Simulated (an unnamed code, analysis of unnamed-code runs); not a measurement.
# Mn_B (0) in a 64-atom cell of BP (F-43m), part 2 of 2

How does the lattice of BP (F-43m) respond to Mn_B at charge 0, and which states lie at the filling edge? The model is a cell of 64 host atoms with 1 B taken out and 1 Mn put in.

unnamed code; plane-wave PAW DFT, PBE+U (2 eV); relaxation and single points of a defect supercell.

So far: Starting point; Geometry, PBE+U (2 eV).

## (2) Geometry, PBE+U (2 eV) (continued)

Level of this step: plane-wave PAW DFT, PBE+U; relaxation of all atoms of a defect supercell (unnamed code).

The steps of the relaxation:

```tsv
step	energy less that of the first step (eV)	largest force component (eV/Å)
1	0.0000	3.9910
2	-3.1725	1.1347
3	-3.6483	0.1895
4	-3.5870	0.6287
5	-3.6594	0.0376
6	-3.6604	0.0298
7	-3.6566	0.1102
8	-3.6612	0.0138
9	-3.6614	0.0111
10	-3.6611	0.0392
11	-3.6615	0.0043
```

Relaxation steps 4, 7, 10 were tried and not accepted.

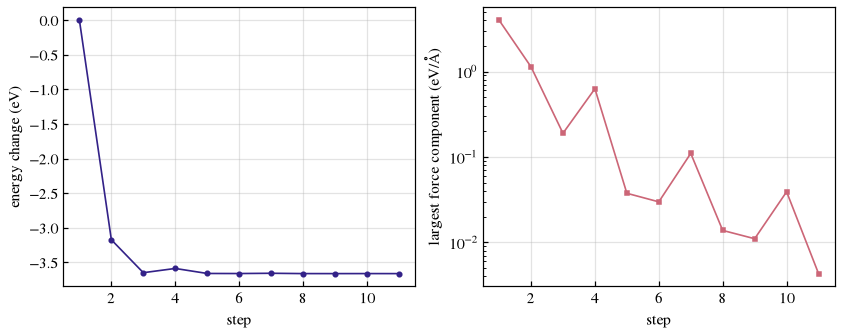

Energy and largest force along the relaxation.

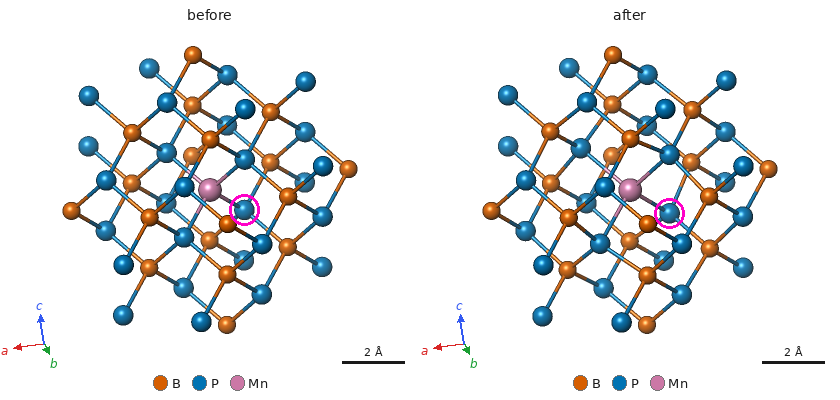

Before and after: the atoms that start within 5 Å of the centre. P8, which moves most, is ringed if it is among them.

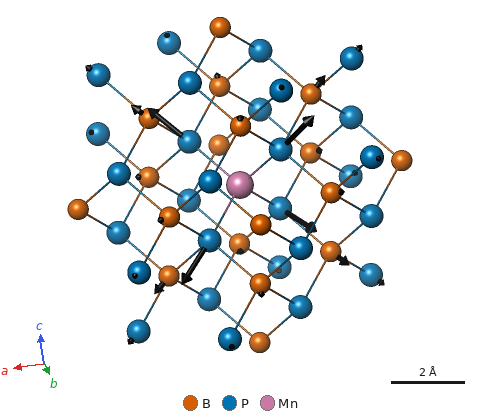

Displacements in the relaxation from the typed sites near the centre, exaggerated, the mean shift taken out; the longest in the cell stands for 0.26 Å.

The atoms that moved most (Å, from the sites as typed, ahead of the random displacement, the mean shift of all atoms taken out):

```tsv
atom	dx	dy	dz	length
P8	-0.165	-0.165	0.109	0.257
P31	-0.161	0.164	-0.106	0.253
P53	0.162	-0.159	-0.105	0.250
P46	0.160	0.159	0.102	0.248
B19	-0.060	-0.060	-0.003	0.085
B27	-0.059	0.059	0.003	0.083
B51	0.059	-0.058	0.003	0.083
B59	0.058	0.058	-0.004	0.082
```

The largest force component ends at 0.0043 eV/Å, within the tolerance of 0.01 eV/Å. The energy fell by 3.66 eV, counted from the randomly displaced start.

Neighbours of Mn57 at the end:

```tsv
atom	distance (Å)
P8	2.217
P31	2.218
P53	2.218
P46	2.218
B28	3.245
B12	3.246
B50	3.246
B34	3.247
B42	3.250
B44	3.252
B58	3.254
B60	3.255
B19	3.294
B27	3.298
B51	3.301
B59	3.305
```

## (3) Levels and charges at this geometry

Defect states can disperse in a cell of this size, so the energy is taken again at a 2×2×2 shifted mesh, on the relaxed structure. This run also reports how far each state near the gap is spread, and the spin density at the nuclei.

The sampling is now a 2×2×2 shifted mesh.

q0_M4.point/input.yaml reads:

```yaml
crystal:
  checkpoint: "../q0_M4.relax_smeared.run"
  host: checkpoint
basis:
  ecutwfc: 420
  xc_grid: 2
hamiltonian:
  xc: pbe
  hubbard: { sites: [{ species: Mn, l: d, u_eff: 2.0 }] }
kpoints:
  mp_grid: { grid: [2, 2, 2], shift: [0.5, 0.5, 0.5] }
magnetization:
  spin_polarized: true
  initial_magnetization: 4
  spin_locking: { lock_magnetization: hard }
scf:
  occupations: { method: fermi_dirac, width: 0.01 }
  max_iter: 100
output:
  forces: true
  eigenvalues: true
  charged_corrections:
    epsilon: 9.16
    static_epsilon: 9.26
    defect_position: [0.5, 0.5, 0.5]
  eigenstates: { localisation: true }
  populations: true
  efg: {}
  band_densities: [{ bands: [v1, v1] }, { bands: [c1, c1] }]
  write_density: true
  write_potential: true
  volumetric_format: npy
  elf: true
checkpoint:
  read: "../q0_M4.relax_smeared.run"
  write: "../q0_M4.point.run"
  compress: false
  write_wavefunctions: false
  write_every: 100000
```

Run with:

```
$ dft run input.yaml --threads 4 --pin off --max-ram 7536MiB --backend cpu --events-out ev --progress --plain --runs-dir out
```

Numbers of over 12 decimals in the logs are rounded to 6 here.

Log:

```text
[...]
crystal.checkpoint: the structure is that of <dir>, a `relax` run, at its step 11: its result, under pbe at a charge of 0 e; 64 atoms read, 1 with a starting moment; crystal.structure_sha256 for this input is
[...]
Crystal: 64 atoms, lattice volume = 752.779 Å³
Basis set: ecut = 420 eV, 14771 PW (Γ), exchange–correlation on 128×128×128 points (8 copies of the dense FFT grid, shifted against one another)
Bands: 200, of which v1, the nominal top of the filled ones, is band 134 counted from 1 (133 counted from 0)
Symmetry: 1 space group operations
[...]
k-points: 4 of 8 (time reversal used)
[...]
Stability of the state it starts from, as read at its close in the collinear treatment: not read negative (Ritz values of 1 − χ₀K, real part plus size of imaginary part, from 0.94 to 1.5, by its mixing steps under no symmetry); [...]
Starting moments: Σ|m| = 4 μB on 1 of 64 sites; this step starts from the density that it was given
[...]
iter 1 solved again at ethr=4.37e-5 eV; its pass at ethr=3.10e-3 eV (dr2=1.17e-1 eV) is discarded
[...]
SCF iter   8: F=-32936.446557 eV  HF=-32936.446557 eV  |F-HF|=1.25e-8  |Δ(HF+E_count)|=   4.02e-8  Δρ=9.59e-7 (↑8.87e-7 ↓9.59e-7)  dr2=3.55e-8  dr2_m=1.11e-9  M=4.000 μB ∫|m|=4.528 μB  ethr=3.73e-11  ⟨swp⟩=10.1  Hψ=11470  notcnv=0
SCF 1 converged in 8 iterations: F = -32936.446557 eV  dr2 = 3.55e-8
[...]
SCF converged after 8 iterations
[...]
Magnetization: 4.0000 μB (136.0000 up, 132.0000 down)
Absolute magnetization: 4.5351 μB (∫|ρ↑−ρ↓|, with the PAW one-centre terms)
[...]
Per-site moments (μB) at R_I (Å): [(-0.00064989, 0.813486), (-0.00112395, 0.811078), (-0.00124512, 0.811436), [... 61 left out ...]
Free energy (F): -32936.446557 eV
[...]
Internal energy: -32936.446491 eV  (E = F + TS)
E sigma→0 (E₀):  -32936.446524 eV
Entropy (-TS):   -0.000066 eV (-0.001 meV/atom)
Fermi energy:    9.958204 (↑ 9.958204, ↓ 9.891960) eV
[...]
--- Forces (eV/Å), atoms counted from 1 ---
  atom   1  B      0.00180006     0.00116533     0.00018312
  atom   2  B      0.02216217     0.01705023     0.00062936
  [... 5 atoms left out ...]
  atom   8  P      0.08005240     0.08072069     0.05580193
  [... 19 atoms left out ...]
  atom  28  B     -0.02363137     0.03696247    -0.05637882
  [... 2 atoms left out ...]
  atom  31  P      0.07041665    -0.07765373    -0.06314221
  [... 12 atoms left out ...]
  atom  44  B      0.02638379     0.03335288     0.06088475
  [... 1 atom left out ...]
  atom  46  P     -0.06525435    -0.06489873     0.07410878
  [... 3 atoms left out ...]
  atom  50  B      0.03581339    -0.02423891    -0.05763459
  [... 2 atoms left out ...]
  atom  53  P     -0.07293301     0.06565968    -0.06738106
  [... 3 atoms left out ...]
  atom  57  Mn     0.00382990     0.00235823    -0.00227829
  atom  58  B     -0.03065201     0.02593807    -0.05919545
  [... 1 atom left out ...]
  atom  60  B      0.02459911    -0.02951539    -0.05871415
  [... 4 atoms left out ...]
  max |Σ_I F_I| component: 2.32e-5 eV/Å
--- PAW observables at the nuclei: V_zz in 10²¹ V/m², potentials from the cell's mean, atoms counted from 1 ---
  [... 14 lines on atoms farther from the defect left out ...]
  atom   8  P  V_zz =    -4.995378   η = 0.1045   by run symmetry: allowed
            electrostatic potential = -1496.372387 V   contact ρ = 16015.917847 e/Å³   contact ρ_s (e/Å³): all electrons -0.435805, valence -0.413662
  [... 38 lines on atoms farther from the defect left out ...]
  atom  28  B  V_zz =    +0.050205   η = 0.3624   by run symmetry: allowed
[...]
atom  31  P  V_zz =    -4.888739   η = 0.1119   by run symmetry: allowed
[...]
atom  44  B  V_zz =    +0.047192   η = 0.4731   by run symmetry: allowed
[...]
atom  46  P  V_zz =    -4.737403   η = 0.1207   by run symmetry: allowed
[...]
atom  50  B  V_zz =    +0.050598   η = 0.3798   by run symmetry: allowed
[...]
atom  53  P  V_zz =    -4.841228   η = 0.1148   by run symmetry: allowed
[...]
atom  57  Mn V_zz =    +4.966783   η = 0.0083   by run symmetry: allowed
[...]
atom  58  B  V_zz =    +0.041439   η = 0.4395   by run symmetry: allowed
[...]
atom  60  B  V_zz =    +0.041604   η = 0.4586   by run symmetry: allowed
[...]
--- Band table (eV; the first three rows and the last of 8) ---
[...]
[... further k-points left out ...]
Occupation matrices written to <dir>
--- Löwdin populations: 64 sites ---
  site symbol       q [e]    m [muB]
     0      B      3.6781    -0.0005
     1      B      3.6818    -0.0016
  [... 5 atoms left out ...]
     7      P      4.5910    -0.0020
  [... 19 atoms left out ...]
    27      B      3.6877     0.0128
  [... 2 atoms left out ...]
    30      P      4.5884    -0.0059
  [... 12 atoms left out ...]
    43      B      3.6877     0.0132
  [... 1 atom left out ...]
    45      P      4.5844    -0.0119
  [... 3 atoms left out ...]
    49      B      3.6876     0.0128
  [... 2 atoms left out ...]
    52      P      4.5873    -0.0077
  [... 3 atoms left out ...]
    56     Mn     14.2269     3.6873
    57      B      3.6879     0.0133
  [... 1 atom left out ...]
    59      B      3.6879     0.0133
  [... 4 atoms left out ...]
  spilling = 0.008116 (of n_electrons = 268.000000)
--- Band densities, each state counted as filled ---
  window                                       electrons  max residual (eV)  cut levels
  bands: [v1, v1]                    1.000000 + 1.000000             1.4e-4           0
  bands: [c1, c1]                    1.000000 + 1.000000             2.4e-4           0
```

The job ended after 82 s (4 threads of Arm Neoverse V2, shared host; peak memory 3.4 GiB).

Reading the cycles: dr2 is the Hartree energy of the density residual (eV), the measure of convergence; HF is the Harris–Foulkes estimate of the energy, which meets the free energy F at convergence.

Under PBE+U (2 eV) at a 2×2×2 shifted mesh the largest force component on this structure is 0.08 eV/Å.

States next to the filling edge at the first k-point, on the run's own zero (eigenstates.tsv). The participation number counts the atoms that a state is spread over, of 64; bands count from 0.

```tsv
spin	band	energy (eV)	occupation	participation	largest share on	share
down	126	8.197	1.00	54.4	B17	0.03
down	127	8.267	1.00	13.4	P8	0.19
down	128	8.362	1.00	29.3	Mn57	0.12
down	129	8.419	1.00	31.1	Mn57	0.11
down	130	8.937	1.00	44.3	Mn57	0.09
down	131	8.971	1.00	43.5	Mn57	0.09
down	132	10.815	0.00	9.7	Mn57	0.30
down	133	10.822	0.00	11.4	Mn57	0.28
down	134	10.982	0.00	6.7	Mn57	0.37
down	135	11.208	0.00	49.0	Mn57	0.08
down	136	11.251	0.00	6.9	Mn57	0.37
up	130	8.063	1.00	45.4	B1	0.06
up	131	8.195	1.00	54.3	B9	0.03
up	132	8.704	1.00	54.4	Mn57	0.03
up	133	8.719	1.00	53.7	Mn57	0.03
up	134	9.315	1.00	8.2	Mn57	0.26
up	135	9.879	1.00	11.6	Mn57	0.20
up	136	10.041	0.00	11.1	Mn57	0.22
up	137	11.146	0.00	59.6	P6	0.02
up	138	11.155	0.00	60.2	P64	0.03
up	139	11.174	0.00	58.0	B3	0.02
up	140	11.626	0.00	60.7	P62	0.02
```

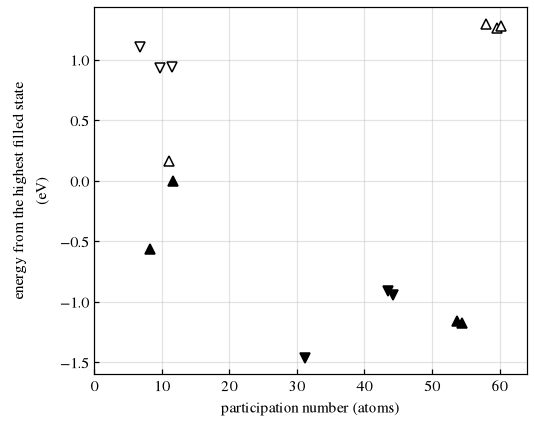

States next to the filling edge at the first k-point: energy against spread. Filled marks are occupied, open marks empty; triangles up and down are the spins.

Under PBE+U (2 eV) at the first k-point of a 2×2×2 shifted mesh, the highest filled state is spin up, spread over 12 of 64 atoms, and the lowest empty one, 0.16 eV above it, is spin up, spread over 11 of 64 atoms.

Valence electrons by atom (Löwdin), nearest atoms first, with the excess over far atoms of the same element, which can also hold differences between inequivalent host sites (the log counts sites from 0):

```tsv
atom	distance from the centre (Å)	electrons	excess
Mn57	0.01	14.227	-
P53	2.21	4.587	0.344
P46	2.22	4.584	0.341
P31	2.22	4.588	0.345
P8	2.22	4.591	0.348
B50	3.24	3.688	0.000
B60	3.24	3.688	0.000
B28	3.25	3.688	0.000
```

The largest moments in the atoms' spheres: Mn57 3.17, P46 -0.02, P53 -0.02, P31 -0.02, P8 -0.01, B17 0.01 μB.

Contact couplings A = (2/3) μ0 ge μB gN μN ρs / (2S h), for each element's most abundant magnetic isotope:

```tsv
atom	isotope	distance from the centre (Å)	contact spin density (e/Å³)	A (MHz)
Mn57	55Mn	0.01	-1.37	-55.9
P46	31P	2.22	-0.444	-29.8
P53	31P	2.21	-0.440	-29.5
P31	31P	2.22	-0.438	-29.4
P8	31P	2.22	-0.436	-29.2
P6	31P	5.00	0.140	9.4
P29	31P	5.00	0.137	9.2
P55	31P	4.99	0.136	9.1
P48	31P	5.00	0.133	8.9
P7	31P	4.98	0.130	8.7
```

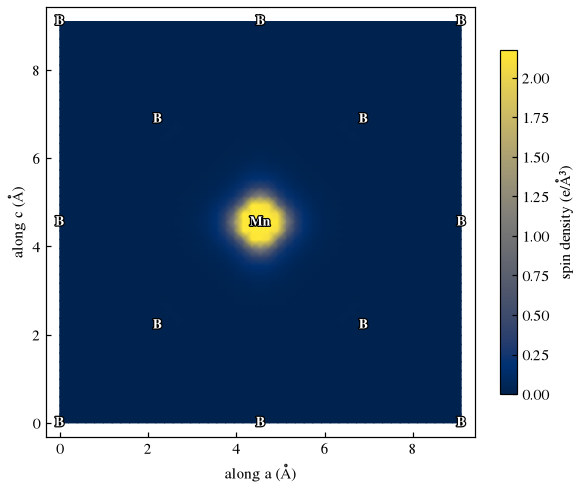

Spin density in the ac plane at fractional y = 0.500, through the centre, with atoms of B and Mn within 0.45 Å of it.

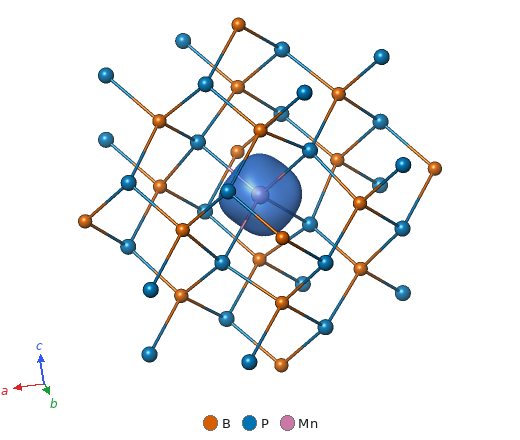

Surface of spin density = 0.14 e/Å³, which holds about 70 % of the integral of its size. Atoms within 5.5 Å of the centre are drawn.

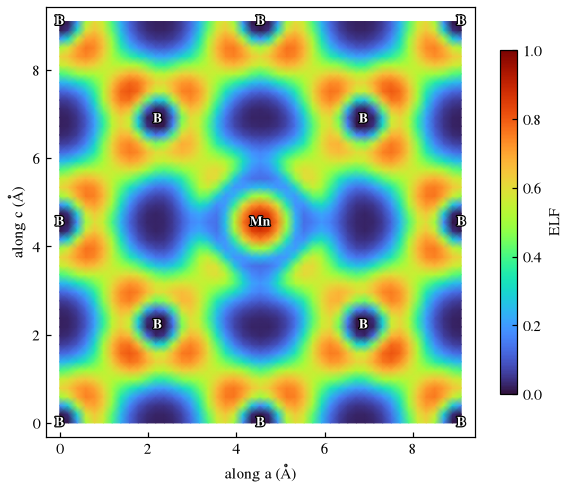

ELF in the ac plane at fractional y = 0.500, through the centre, with atoms of B and Mn within 0.45 Å of it. It is the smooth field of the valence electrons, not physical close to the nuclei.

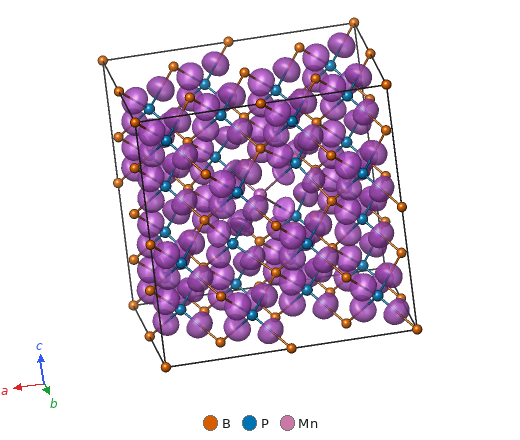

Surface of ELF = 0.85. Bonds to atoms that aren't drawn are left out.

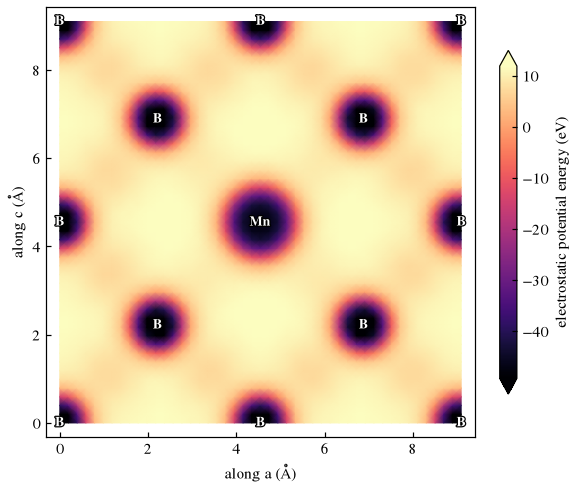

Electrostatic potential energy in the ac plane at fractional y = 0.500, through the centre, with atoms of B and Mn within 0.45 Å of it. With pseudopotentials it is smooth inside the atoms' cores, unlike the true potential.

From the caveats of place-levels on the PBE+U (2 eV) run of this state at a 2×2×2 shifted mesh, each cut to its opening words:

- charge 0 (4 μB): its alignment with the host at atomic sites is doubtful: the mean over the far sites moves by -0.0714 eV from their farther parts to their nearer, more than [...]

## (4) What came out

| Item | Value |
| --- | --- |
| charge | 0 |
| total moment | 4.00 μB, locked in the input |
| energy gained in the first finished relaxation of this state as set up | 3.66 eV, from the randomly displaced start |
| largest displacement from the ideal sites | 0.26 Å |
| neighbours of Mn57 | P 2.22, P 2.22, P 2.22, P 2.22, B 3.25, B 3.25, B 3.25, B 3.25, B 3.25, B 3.25, B 3.25, B 3.25, B 3.29, B 3.30 Å |
| move of Mn57 off its site | 0.01 Å |
| highest filled state at the first k-point | spin up, spread over 12 of 64 atoms |
| lowest empty state at the first k-point | 0.16 eV above it, spin up, spread over 11 of 64 atoms |
| largest moment in an atom's sphere | 3.17 μB on Mn57 |
| largest contact hyperfine coupling | -56 MHz (55Mn, Mn57) |

In words: At charge 0 the cell relaxes by 3.66 eV from its start (a figure that depends in part on that start) in its first finished relaxation; after the last one (PBE+U (2 eV)) atoms stand up to 0.26 Å from the ideal sites; at the first k-point the highest filled state is spread over 12 of 64 atoms and the lowest empty one lies 0.16 eV above it. place-levels (PBE+U) holds charge 0 at 4 μB (lowest) and 2 μB (0.28 eV over the lowest), and puts (0/−1) at 0.80 eV above the valence top, with a gap of 1.25 eV. The energy fell by 3.661 eV from the randomly displaced start; against the sites as typed, P8 ends farthest off, by 0.26 Å, once the mean shift is taken out. Limits: the impurity's levels and spin depend on the U chosen (Mn d 2.0 eV).

[Logs are printed without paths, hosts, clocks, repeated set-up lines and the standing remarks that a program may print on its own settings, such as how far it seeks lower states.]

[Hosts, paths, dates, database ids (printed as entryN), source tags and the programs' standing remarks are cut or masked in the printed files.]

[A defect's name tells the site on which it was built; relaxed atoms can leave that site.]

[For some hosts the program warned that the k-mesh of the response run may be too coarse for force constants and the static dielectric constant; such warnings are not shown here.]
